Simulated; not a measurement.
# Bands of Ge along high-symmetry lines

Germanium (Ge) (space group Fd3̄m, No. 227), a = 5.658 Å. The plot shows bands calculated with the r²SCAN functional (a plane-wave cutoff of 500 eV and 8 × 8 × 8 k-points). Dots are the computed points. Zero is the top of the valence band.

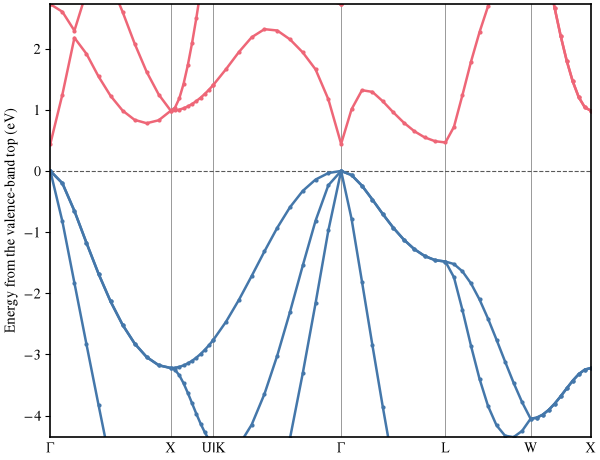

Both band edges lie at Γ on this path. The gap is 0.44 eV and direct on this path, to within 0.01 eV. Spin–orbit coupling isn't included.

Measured cost: 13 s on 1 × NVIDIA H100 80GB HBM3 (shared by up to 6 runs) with 3 threads of AMD EPYC 7R13 (Zen 3), shared host (SCF and bands, r2SCAN, Ge, 2 atoms, k-mesh 8×8×8, cutoff 500 eV).
